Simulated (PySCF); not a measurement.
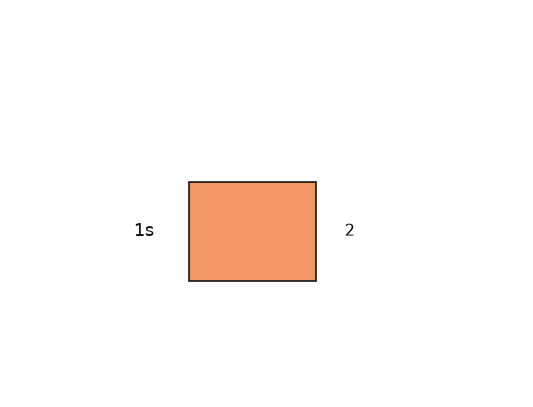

Figure 1. The outer shells of the nominal configuration: a box for each of the 2l + 1 orbitals, shaded by the share of the shell that is filled, with the electron count at the right.

Run report: He, atomic calculation

System: He, configuration 1s2, multiplicity 1.
Method: unrestricted r2SCAN0, dyall-acv3z, non-relativistic, point nucleus (PySCF).

The input:
```python
from pyscf import gto, scf, dft, mp, cc
import basis_set_exchange as bse
mol = gto.M(atom="He 0 0 0", charge=0, spin=0, symmetry="D2h",
            basis=gto.basis.parse(bse.get_basis("dyall-acv3z", elements=["He"], fmt="nwchem")))
mf = dft.UKS(mol, xc="HYB_MGGA_XC_R2SCAN0")
mf.irrep_nelec = {'Ag': (1, 1)}
mf.kernel()
```

The script is an equivalent of what the driver set up; the driver started from orbitals of its own, so the log can be shorter than this script's would be, and it computed the properties (radii, ⟨L²⟩, response) afterwards. It held the occupations shell by shell, which the script's counts by irreducible representation don't always enforce.

Output (extracts):
```
damping factor = 0
level_shift factor = 0
DIIS = <class 'pyscf.scf.diis.CDIIS'>
diis_start_cycle = 1
diis_space = 10
diis_damp = 0
SCF conv_tol = 1e-09
SCF conv_tol_grad = None
number electrons alpha = 1  beta = 1
XC functionals = HYB_MGGA_XC_R2SCAN0
    M. Bursch, H. Neugebauer, S. Ehlert, and S. Grimme.,  J. Chem. Phys. 156, 134105 (2022)
cycle= 1 E= -2.90347016821781  delta_E= -0.000275  |g|= 0.00245  |ddm|= 0.0149
cycle= 2 E= -2.90347299080103  delta_E= -2.82e-06  |g|= 0.000289  |ddm|= 0.00239
cycle= 3 E= -2.90347304628828  delta_E= -5.55e-08  |g|= 1.77e-05  |ddm|= 0.000431
cycle= 4 E= -2.90347304651268  delta_E= -2.24e-10  |g|= 2.9e-06  |ddm|= 2.62e-05
converged SCF energy = -2.90347304651268  <S^2> = -4.4408921e-15  2S+1 = 1
```

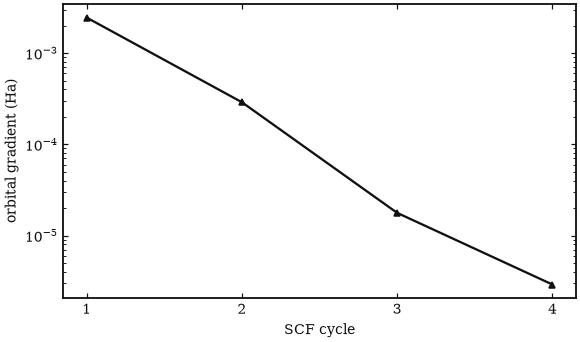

Figure 2. Convergence: orbital gradient against the SCF cycle. The residual falls at every step. It goes from 0.0024 to 2.9×10⁻⁶ in 4 steps.

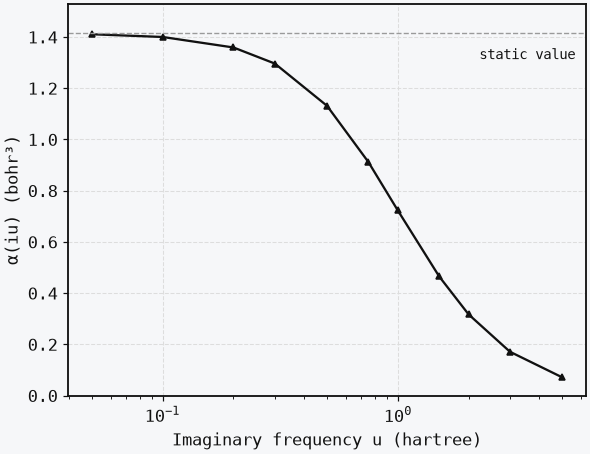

Figure 3. Dipole polarisability at imaginary frequency of neutral helium (1s²). Coupled response at the r2SCAN0 level; PySCF, dyall-acv3z, non-relativistic, unrestricted single determinants, no spin-orbit coupling. The static dipole polarisability is 1.41 bohr³ (the recommended value is 1.38); α(iu) falls to half of it near u = 1.0 hartree. The Casimir–Polder integral gives C₆ = 1.55 hartree bohr⁶ for two such species.

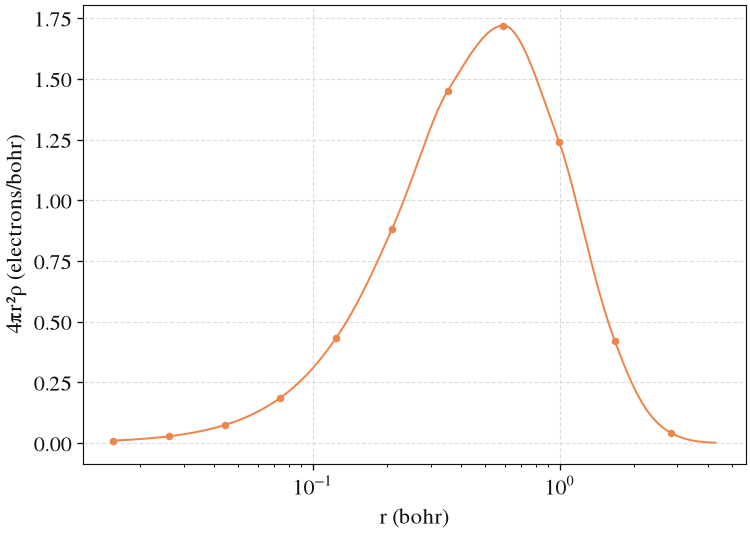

Figure 4. Spherically averaged radial density 4πr²ρ of the mean field; markers are the stored points, which are sparse, and the line is a monotone interpolation between them. The largest stored value is 1.72 electrons/bohr at r = 0.59 bohr. Root-mean-square radii of the shells: 1s 1.10 bohr.

Results in brief:

| quantity | value |
| --- | --- |
| outcome | converged |
| total energy | −2.903473 hartree |
| kinetic energy | 2.871025 hartree |
| static polarisability | 1.41 bohr³ |
| C₆ of the like pair | 1.55 hartree bohr⁶ |
| SCF iterations | 4 |
| hardware | 1 CPU thread, shared host |
